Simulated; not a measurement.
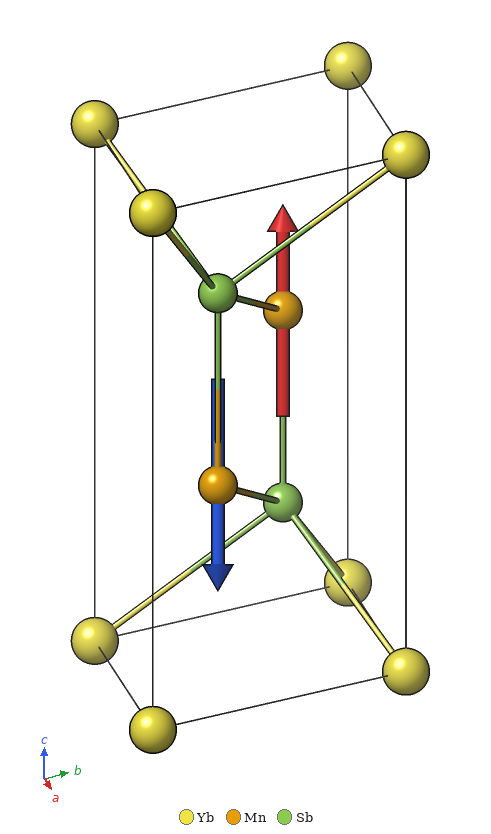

View slightly off an axis, drawn as a ball-and-stick model. Atoms at the boundary of the simulation cell (the box) are drawn once for each face, edge or corner they touch. Arrows are the site magnetic moments above 0.25 μB; longer means larger, and red and blue are up and down (without spin-orbit coupling the axis itself is arbitrary).

This is the state reached for YbMn2Sb2. Computational set-up: unnamed code, DFT r2SCAN, scalar-relativistic, plane waves, PAW, plane waves up to 500 eV, an 8×8×4 k-point mesh, Gaussian smearing of 0.05 eV, collinear spins.

### Describe the spin arrangement.

Antiferromagnetic (within this cell). Site moments: 1 Mn +4.2 μB and 1 Mn −4.2 μB. The net spin moment of the whole cell is 0.0 μB.

Its origin is a structure as deposited in the Crystallography Open Database. It was relaxed at fixed volume with the program, DFT r2SCAN, scalar-relativistic, plane waves, PAW.

Time and hardware: the r2SCAN fixed-volume relaxation behind this (5 atoms in its input) took 2 min on 4 threads of Intel Xeon Platinum 8488C (Sapphire Rapids), with a peak memory of 1.2 GiB. The host was shared with other jobs. The program was a development build.
